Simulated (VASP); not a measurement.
**Lattice of YCo5 across functionals and dispersion corrections**

Aim: relax YCo5 at several levels and hold each cell against experiment. The levels: PBEsol, LDA, PBE, r2SCAN and PBEsol + D3(BJ). The start is a cell from a database of measured crystal structures.

Program: VASP 6.6.1. Level of theory: PBEsol, spin-polarised from a ferromagnetic start; plane waves and PAW (Y_sv, Co), in the first sound run; inputs show where later runs differ. Results are calculated unless marked as measured.

Experimental background.

For YCo5, CaCu5-type hexagonal (induction melted, annealed at 1050 C, 290 K), “Magnetic properties of YCo5 compound at high pressure” (2018, arxiv:1806.04650) gives, by neutron diffraction, Rietveld: lattice constant a (a at ambient pressure) 4.945 ± 0.003 Å; lattice constant c (c at ambient pressure) 3.968 ± 0.004 Å.

## (1) The structure

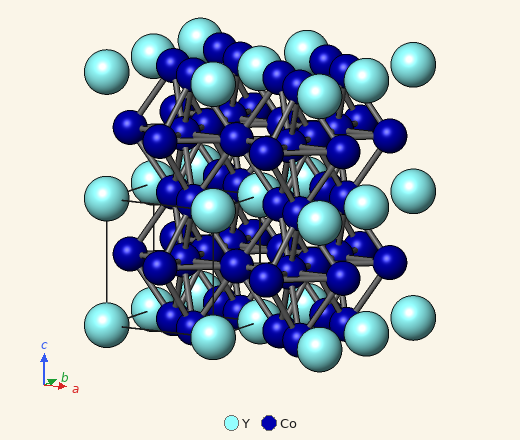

The starting structure, seen slightly off an axis (yttrium light teal, cobalt blue). 2×2×2 cells are drawn. Some periodic images of atoms are drawn too.

## (2) Relaxation with PBEsol

Properties are meant for the cell that this level of theory prefers, so cell and atoms are relaxed first (ISIF = 3) until forces and stress are small; EDIFFG sets the threshold. PBEsol restores the gradient expansion of exchange and is tuned for the cells of solids.

File INCAR:

```
SYSTEM = YCo5
PREC = Accurate
ENCUT = 520
EDIFF = 1E-06
NELM = 100
ISMEAR = -1
SIGMA = 0.05
LREAL = .FALSE.
ALGO = Normal
GGA = PS
NBANDS = 43
ISPIN = 2
MAGMOM = 0 2 2 2 2 2
LASPH = .TRUE.
LMAXMIX = 4
LORBIT = 11
LWAVE = .FALSE.
LCHARG = .FALSE.
KPAR = 2
IBRION = 2
NSW = 60
ISIF = 3
EDIFFG = -0.01
```

File POSCAR:

```
YCo5
1.0
    4.9140000000      0.0000000000      0.0000000000
   -2.4570000000      4.2556488342      0.0000000000
    0.0000000000      0.0000000000      3.9820000000
Y Co
1 5
Direct
    0.0000000000      0.0000000000      0.0000000000
    0.3333333333      0.6666666667      0.0000000000
    0.6666666667      0.3333333333      0.0000000000
    0.5000000000      0.0000000000      0.5000000000
    0.5000000000      0.5000000000      0.5000000000
    0.0000000000      0.5000000000      0.5000000000
```

File KPOINTS:

```
Automatic mesh
0
Gamma
5 5 6
0 0 0
```

PAW data sets: Y_sv and Co (PBE family, release 64).

Launch:

```
$ mpirun -np 2 vasp_std
```

The program printed:

```text
[banner, memory and clock lines left out]
running    2 mpi-ranks, on    1 nodes
 distrk:  each k-point on    1 cores,    2 groups
 distr:  one band on    1 cores,    1 groups

 POSCAR found type information on POSCAR Y Co
 POSCAR found :  2 types and       6 ions
|                                                                             |
|               ----> ADVICE to this user running VASP <----                  |
|                                                                             |
|     You enforced a specific xc type in the INCAR file but a different       |
|     [... a line on the potential file left out ...]
|     I HOPE YOU KNOW WHAT YOU ARE DOING!                                     |
|                                                                             |

 LDA part: xc-table for (Slater+PW92), standard interpolation
 POSCAR, INCAR and KPOINTS ok, starting setup
 FFT: planning ... GRIDC
 FFT: planning ... GRID_SOFT
 FFT: planning ... GRID
 WAVECAR not read
 entering main loop
       N       E                     dE             d eps       ncg     rms          rms(c)
DAV:   1     0.429863432363E+03    0.42986E+03   -0.24540E+04  3440   0.164E+03
DAV:   2    -0.169112340768E+02   -0.44677E+03   -0.42273E+03  3440   0.363E+02
DAV:   3    -0.515778848888E+02   -0.34667E+02   -0.31287E+02  3806   0.122E+02
DAV:   4    -0.531987789670E+02   -0.16209E+01   -0.16030E+01  5287   0.218E+01
DAV:   5    -0.532306741213E+02   -0.31895E-01   -0.31856E-01  4599   0.269E+00    0.543E+01
DAV:   6    -0.571480804886E+02   -0.39174E+01   -0.80447E+01  3941   0.109E+02    0.368E+01
DAV:   7    -0.603805576505E+02   -0.32325E+01   -0.57557E+01  4026   0.141E+02    0.464E+01
DAV:   8    -0.459873066169E+02    0.14393E+02   -0.21595E+01  4570   0.707E+01    0.178E+01
DAV:   9    -0.460009421426E+02   -0.13636E-01   -0.36914E+00  4304   0.198E+01    0.152E+01
DAV:  10    -0.459171107228E+02    0.83831E-01   -0.90415E-01  4252   0.140E+01    0.855E+00
DAV:  11    -0.459945046300E+02   -0.77394E-01   -0.40197E-01  4216   0.687E+00    0.438E+00
DAV:  12    -0.459789426506E+02    0.15562E-01   -0.65435E-02  5039   0.470E+00    0.206E+00
DAV:  13    -0.459713355945E+02    0.76071E-02   -0.30641E-02  4940   0.219E+00    0.692E-01
DAV:  14    -0.459747132704E+02   -0.33777E-02   -0.71338E-03  4174   0.118E+00    0.307E-01
DAV:  15    -0.459749260061E+02   -0.21274E-03   -0.93984E-04  4662   0.337E-01    0.148E-01
DAV:  16    -0.459749415826E+02   -0.15577E-04   -0.26151E-04  4502   0.186E-01    0.652E-02
DAV:  17    -0.459749408405E+02    0.74207E-06   -0.27427E-05  4700   0.610E-02    0.206E-02
DAV:  18    -0.459749421923E+02   -0.13517E-05   -0.26943E-06  3020   0.258E-02    0.765E-03
DAV:  19    -0.459749420876E+02    0.10466E-06   -0.10284E-06  1901   0.107E-02
   1 F= -.45974942E+02 E0= -.45933439E+02  d E =-.459749E+02  mag=     7.1016
 curvature:   0.00 expect dE= 0.000E+00 dE for cont linesearch  0.000E+00
 trial: gam= 0.00000 g(F)=  0.178E-46 g(S)=  0.480E+00 ort = 0.000E+00 (trialstep = 0.100E+01)
 search vector abs. value=  0.480E+00
 bond charge predicted
       N       E                     dE             d eps       ncg     rms          rms(c)
DAV:   1    -0.551308621914E+02   -0.91559E+01   -0.10930E+02  4185   0.972E+01    0.339E+01
DAV:   2    -0.555834179230E+02   -0.45256E+00   -0.74735E+01  3971   0.108E+02    0.357E+01
DAV:   3    -0.476488351311E+02    0.79346E+01   -0.30654E+01  3962   0.694E+01    0.199E+01
DAV:   4    -0.465071971876E+02    0.11416E+01   -0.80877E+00  4118   0.494E+01    0.105E+01
DAV:   5    -0.460168402224E+02    0.49036E+00   -0.19289E+00  5726   0.163E+01    0.567E+00
DAV:   6    -0.459762763996E+02    0.40564E-01   -0.25554E-01  5161   0.388E+00    0.473E+00
DAV:   7    -0.459845844369E+02   -0.83080E-02   -0.26344E-02  5587   0.129E+00    0.278E+00
DAV:   8    -0.459856687629E+02   -0.10843E-02   -0.54586E-02  6135   0.191E+00    0.943E-01
DAV:   9    -0.459846012954E+02    0.10675E-02   -0.10439E-02  4538   0.131E+00    0.373E-01
DAV:  10    -0.459851973632E+02   -0.59607E-03   -0.13521E-03  5015   0.286E-01    0.244E-01
DAV:  11    -0.459853589473E+02   -0.16158E-03   -0.44265E-04  5275   0.236E-01    0.126E-01
DAV:  12    -0.459854498444E+02   -0.90897E-04   -0.24795E-04  5808   0.921E-02    0.497E-02
DAV:  13    -0.459854487155E+02    0.11289E-05   -0.45541E-05  5025   0.738E-02    0.289E-02
DAV:  14    -0.459854507673E+02   -0.20518E-05   -0.80211E-06  4608   0.234E-02    0.173E-02
DAV:  15    -0.459854500508E+02    0.71652E-06   -0.97749E-07  2501   0.171E-02
   2 F= -.45985450E+02 E0= -.45946125E+02  d E =-.105080E-01  mag=     6.7207
[... from here on, the cycles between the ionic steps are left out ...]
   3 F= -.46106576E+02 E0= -.46067776E+02  d E =-.131634E+00  mag=     6.9460
   4 F= -.46106557E+02 E0= -.46067787E+02  d E =-.131615E+00  mag=     6.9425
   5 F= -.46076259E+02 E0= -.46037520E+02  d E =-.101317E+00  mag=     6.8521
   6 F= -.46106422E+02 E0= -.46067645E+02  d E =-.131480E+00  mag=     6.9392
   7 F= -.46107326E+02 E0= -.46068611E+02  d E =-.903830E-03  mag=     6.9526
   8 F= -.46107339E+02 E0= -.46068622E+02  d E =-.917343E-03  mag=     6.9513
   9 F= -.46107329E+02 E0= -.46068607E+02  d E =-.907617E-03  mag=     6.9501
 curvature:  -0.36 expect dE=-0.247E-03 dE for cont linesearch -0.908E-06
 trial: gam= 0.27121 g(F)=  0.171E-46 g(S)=  0.684E-03 ort = 0.751E-04 (trialstep = 0.871E+00)
 search vector abs. value=  0.890E-03
 bond charge predicted
       N       E                     dE             d eps       ncg     rms          rms(c)
DAV:   1    -0.461099372418E+02   -0.26074E-02   -0.69691E-02  3653   0.166E+00    0.399E-01
DAV:   2    -0.461091480130E+02    0.78923E-03   -0.91360E-03  4044   0.125E+00    0.489E-01
DAV:   3    -0.461102293593E+02   -0.10813E-02   -0.62330E-03  4133   0.170E+00    0.883E-01
DAV:   4    -0.461078418213E+02    0.23875E-02   -0.29829E-03  4087   0.123E+00    0.133E-01
DAV:   5    -0.461077090235E+02    0.13280E-03   -0.57361E-04  5060   0.165E-01    0.141E-01
DAV:   6    -0.461076629373E+02    0.46086E-04   -0.52845E-05  4787   0.901E-02    0.733E-02
DAV:   7    -0.461076523994E+02    0.10538E-04   -0.17764E-05  5232   0.367E-02    0.260E-02
DAV:   8    -0.461076515696E+02    0.82974E-06   -0.44897E-06  4170   0.195E-02
  10 F= -.46107652E+02 E0= -.46069002E+02  d E =-.322189E-03  mag=     6.9473
 trial-energy change:   -0.000322  1 .order   -0.000330   -0.000614   -0.000046
 step:   0.9482(harm=  0.9414)  dis= 0.00000  next Energy=   -46.107654 (dE=-0.324E-03)
 reached required accuracy - stopping structural energy minimisation
```

It took 6.4 min on 2 MPI ranks of Intel Xeon 6975P-C (Granite Rapids), shared host; peak memory 0.66 GiB; 13 min of CPU time.

The logs omit lines about the potential files and the build; timing stands in the text.

Parts of OUTCAR (step 2):

```text
ion  position               nearest neighbor table
   1  0.000  0.000  0.000-   2 2.84   3 2.84   3 2.84   2 2.84   3 2.84   2 2.84   4 3.16   4 3.16
                             4 3.16   4 3.16   6 3.16   6 3.16   6 3.16   5 3.16   5 3.16   6 3.16
   2  0.333  0.667  0.000-   6 2.44   6 2.44   4 2.44   4 2.44   5 2.44   5 2.44   1 2.84   3 2.84
                             3 2.84   1 2.84   1 2.84   3 2.84
   3  0.667  0.333  0.000-   6 2.44   6 2.44   4 2.44   4 2.44   5 2.44   5 2.44   2 2.84   1 2.84
                             2 2.84   1 2.84   1 2.84   2 2.84
   4  0.500  0.000  0.500-   2 2.44   3 2.44   2 2.44   3 2.44   5 2.46   6 2.46   5 2.46   6 2.46
                             1 3.16   1 3.16   1 3.16   1 3.16
   5  0.500  0.500  0.500-   2 2.44   3 2.44   2 2.44   3 2.44   6 2.46   6 2.46   4 2.46   4 2.46
                             1 3.16   1 3.16   1 3.16   1 3.16
   6  0.000  0.500  0.500-   2 2.44   3 2.44   2 2.44   3 2.44   5 2.46   5 2.46   4 2.46   4 2.46
                             1 3.16   1 3.16   1 3.16   1 3.16

  LATTYP: Found a hexagonal cell.
 ALAT       =     4.9140000000
 C/A-ratio  =     0.8103378103

 Subroutine GETGRP returns: Found 24 space group operations
 (whereof 24 operations were pure point group operations)

The static configuration has the point symmetry D_6h.

 Found     20 irreducible k-points:

   k-points           NKPTS =     20   k-points in BZ     NKDIM =     20   number of bands    NBANDS=     43

   dimension x,y,z NGX =    40 NGY =   40 NGZ =   30
   dimension x,y,z NGXF=    80 NGYF=   80 NGZF=   60

   ENCUT  =  520.0 eV  38.22 Ry    6.18 a.u.   9.14  9.14  7.40*2*pi/ulx,y,z

   NELECT =      56.0000    total number of electrons

 k-points in reciprocal lattice and weights: Automatic mesh
   0.00000000  0.00000000  0.00000000       0.007
   0.20000000  0.00000000  0.00000000       0.040
   0.40000000  0.00000000  0.00000000       0.040
   0.20000000  0.20000000  0.00000000       0.040
   0.40000000  0.20000000  0.00000000       0.040
   0.00000000  0.00000000  0.16666667       0.013
   0.20000000  0.00000000  0.16666667       0.080
   0.40000000  0.00000000  0.16666667       0.080
   0.20000000  0.20000000  0.16666667       0.080
[...]
0.20000000  0.20000000  0.50000000       0.040
   0.40000000  0.20000000  0.50000000       0.040

 average (electrostatic) potential at core
       1 -31.1568       2 -80.0455       3 -80.0455       4 -80.0371       5 -80.0371
       6 -80.0371

 E-fermi :   8.2562

 spin component 1
 k-point     1 :       0.0000    0.0000    0.0000
  band No.  band energies     occupation
    ...
     26       7.0097      1.00000
     27       7.0097      1.00000
     28       7.9462      0.99798
     29       7.9674      0.99691
     30       7.9674      0.99691
     31       9.4226      0.00000
     32       9.6134      0.00000
     33       9.6134      0.00000
     34       9.8679      0.00000
     35      10.4815      0.00000
    ...

 k-point     2 :       0.2000    0.0000    0.0000
  band No.  band energies     occupation
    ...
     27       6.9666      1.00000
     28       7.4139      1.00000
     29       7.5375      1.00000
     30       7.8814      0.99944
     31       7.9679      0.99688
     32       9.3865      0.00000
     33       9.5672      0.00000
     34      10.1196      0.00000
     35      11.1826      0.00000
     36      11.2357      0.00000
    ...

 k-point     3 :       0.4000    0.0000    0.0000
  band No.  band energies     occupation
    ...
     27       6.8674      1.00000
     28       6.8760      1.00000
     29       6.9159      1.00000
     30       7.0835      1.00000
     31       7.9689      0.99682
     32       8.5552      0.00253
     33       9.7205      0.00000
     34      10.3886      0.00000
     35      11.0800      0.00000
     36      11.4041      0.00000
    ...

 k-point     4 :       0.2000    0.2000    0.0000
  band No.  band energies     occupation
    ...
     28       6.8966      1.00000
     29       6.9907      1.00000
     30       7.4989      1.00000
     31       7.9677      0.99689
     32       8.1048      0.95383
     33      10.0114      0.00000
     34      10.4318      0.00000
     35      11.1969      0.00000
     36      11.3645      0.00000
     37      12.2671      0.00000
    ...

 k-point     5 :       0.4000    0.2000    0.0000
  band No.  band energies     occupation
    ...
     28       6.7814      1.00000
     29       6.9942      1.00000
     30       7.0749      1.00000
     31       7.7679      0.99994
     32       7.9674      0.99691
     33      10.0648      0.00000
     34      10.7557      0.00000
     35      11.1591      0.00000
     36      11.3032      0.00000
     37      11.8358      0.00000
    ...

 k-point     6 :       0.0000    0.0000    0.1667
  band No.  band energies     occupation
    ...
     26       7.0680      1.00000
     27       7.0680      1.00000
     28       7.6166      1.00000
     29       7.6166      1.00000
     30       7.9463      0.99797
     31       8.3869      0.06829
     32       9.3999      0.00000
     33       9.4290      0.00000
     34       9.4290      0.00000
     35      10.2875      0.00000
    ...

  Total        0.0293230      0.0293230     -0.0067667      0.0000000      0.0000000      0.0000000
  in kB        0.5965590      0.5965590     -0.1376642      0.0000000      0.0000000      0.0000000
  external PRESSURE =       0.3518179 kB  Pullay stress =       0.0000000 kB

  energy-cutoff  :      520.00
  volume of cell :       78.75
      direct lattice vectors                 reciprocal lattice vectors
     4.842728624  0.000000000 -0.000000000     0.206495155  0.119220034  0.000000000
    -2.421364312  4.193926012  0.000000000    -0.000000000  0.238440067  0.000000000
    -0.000000000 -0.000000000  3.877527010     0.000000000 -0.000000000  0.257896334

 POSITION                                       TOTAL-FORCE (eV/Angst)
 -----------------------------------------------------------------------------------
      2.42136      4.19393      3.87753         0.000000     -0.000000     -0.000000
     -0.00000      2.79595      0.00000        -0.000000     -0.000000     -0.000000
      2.42136      1.39798      3.87753         0.000000      0.000000      0.000000
      2.42136      0.00000      1.93876         0.000000     -0.000000     -0.000000
      1.21068      2.09696      1.93876         0.000000      0.000000     -0.000000
      3.63205      2.09696      1.93876         0.000000      0.000000     -0.000000
 -----------------------------------------------------------------------------------
    total drift:                               -0.000000     -0.000000     -0.000000

  FREE ENERGIE OF THE ION-ELECTRON SYSTEM (eV)
  ---------------------------------------------------
  free  energy   TOTEN  =       -46.1076515696 eV

  energy  without entropy=      -46.0303533817  energy(sigma->0) =      -46.06900248

 reached required accuracy - stopping structural energy minimisation

 total charge
# of ion       s       p       d       f       tot
--------------------------------------------------
    1        2.238   6.464   1.104   0.059   9.864
    2        0.530   0.503   7.299   0.000   8.332
    3        0.530   0.503   7.299   0.000   8.332
    4        0.535   0.519   7.267   0.000   8.322
    5        0.535   0.519   7.267   0.000   8.322
    6        0.535   0.519   7.267   0.000   8.322
--------------------------------------------------
tot          4.904   9.027  37.502   0.059  51.492

 magnetization (x)
# of ion       s       p       d       f       tot
--------------------------------------------------
    1       -0.015  -0.075  -0.204  -0.002  -0.295
    2        0.003  -0.039   1.494   0.000   1.458
    3        0.003  -0.039   1.494   0.000   1.458
    4       -0.005  -0.033   1.522   0.000   1.484
    5       -0.005  -0.033   1.522   0.000   1.484
    6       -0.005  -0.033   1.522   0.000   1.484
--------------------------------------------------
tot         -0.024  -0.252   7.351  -0.002   7.073

[... 6 further parts left out ...]
```

The magnetic state follows from one typed start and may not be the lowest. The k-mesh is coarse for a metal. The PAW data sets were made with PBE, which is usual practice but a small mismatch for other functionals. The run keeps the 24 symmetry operations of its start, so it cannot find a distortion of lower symmetry.

Relaxation path:

| step | energy less that of the first step (eV) | largest force (eV/Å) | pressure (GPa) | volume (Å³) |
| --- | --- | --- | --- | --- |
| 1 | 0.0000 | 0.0000 | -8.48 | 83.27 |
| 2 | -0.0105 | 0.0000 | 10.07 | 74.73 |
| 3 | -0.1316 | 0.0000 | 0.05 | 78.73 |
| 4 | -0.1316 | 0.0000 | -0.07 | 78.64 |
| 5 | -0.1013 | 0.0000 | 4.84 | 76.67 |
| 6 | -0.1315 | 0.0000 | 0.43 | 78.55 |
| 7 | -0.1324 | 0.0000 | -0.36 | 78.92 |
| 8 | -0.1324 | 0.0000 | -0.33 | 78.88 |
| 9 | -0.1324 | 0.0000 | -0.23 | 78.84 |
| 10 | -0.1327 | 0.0000 | 0.04 | 78.75 |

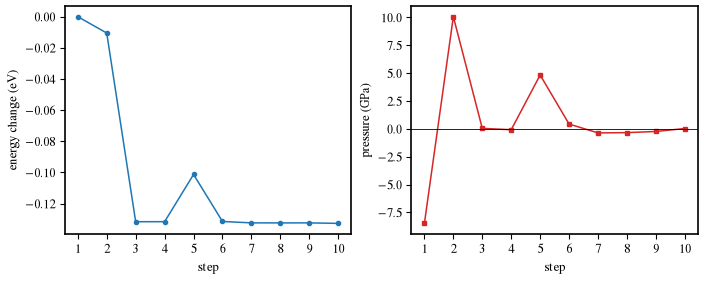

Energy and pressure along the relaxation.

| conventional cell, symmetrised | before | after | change |
| --- | --- | --- | --- |
| a (Å) | 4.914 | 4.843 | -1.5 % |
| b (Å) | 4.914 | 4.843 | -1.5 % |
| c (Å) | 3.982 | 3.878 | -2.6 % |
| volume (Å³/atom) | 13.88 | 13.13 | -5.4 % |

The relaxed structure:

```xyz
6
Lattice="4.8427 0.0000 0.0000 -2.4214 4.1939 0.0000 0.0000 0.0000 3.8775" Properties=species:S:1:pos:R:3 pbc="T T T"
Y     0.0000    0.0000    0.0000
Co    0.0000    2.7960    0.0000
Co    2.4214    1.3980    0.0000
Co    2.4214    0.0000    1.9388
Co    1.2107    2.0970    1.9388
Co   -1.2107    2.0970    1.9388
```

Numbers from this step:

```yaml
electrons: 56
bands: 43
irreducible_k_points: 20
symmetry_operations: 24
free_energy_toten: -46.11 eV
energy_at_zero_smearing: -46.07 eV
fermi_energy: 8.256 eV
pressure: 0.03518 GPa
moment_of_the_cell_from_the_last_line_of_the_log: 6.947 μB
metallic: yes
scf_cycles_over_all_ionic_steps: 112
```

Spin moment in the PAW sphere by atom:

| atom | spin moment in the PAW sphere (μB) |
| --- | --- |
| Y1 | -0.29 |
| Co2 | 1.46 |
| Co3 | 1.46 |
| Co4 | 1.48 |
| Co5 | 1.48 |
| Co6 | 1.48 |

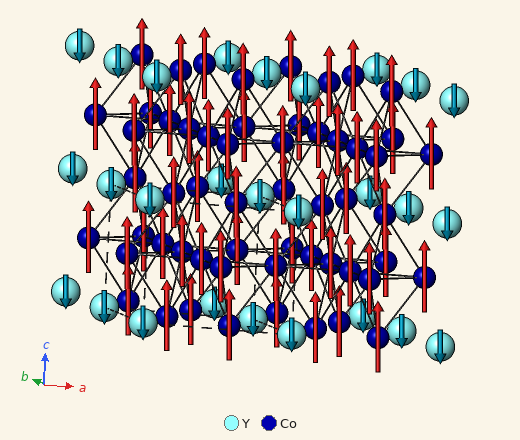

Spin moment in the PAW sphere as arrows, the longest 1.48 μB. Up and down stand for the sign. Arrows give size and sign along the axis of quantisation, drawn up and down the page. Each arrow also spans its atom, so small moments look longer than they are. The two directions have two colours. 2×2×2 cells are drawn. Some periodic images of atoms are drawn too.

It ends with forces that vanish by symmetry and a pressure of 0.04 GPa. The volume lies -5.4 % from that of the database's start, which holds the thermal and zero-point expansion of its experiment. The conventional cell has a = 4.843 and c = 3.878 Å. The largest moment is 1.48 μB.

[end of part 1 of 3]

[Lines on the potential files, build, host, timing and source positions are cut from VASP's logs without a mark.]

[Logs are printed without paths, hosts, clocks, repeated set-up lines and the standing remarks that a program may print on its own settings, such as how far it seeks lower states.]

[Hosts, paths, dates, database ids (printed as entryN), source tags and the programs' standing remarks are cut or masked in the printed files.]

[A measured line is paired with the nearest computed mode of its activity, which favours agreement.]

[In band tables of VASP the shares of atoms and orbitals are scaled to a sum of 1 inside the atoms' spheres.]
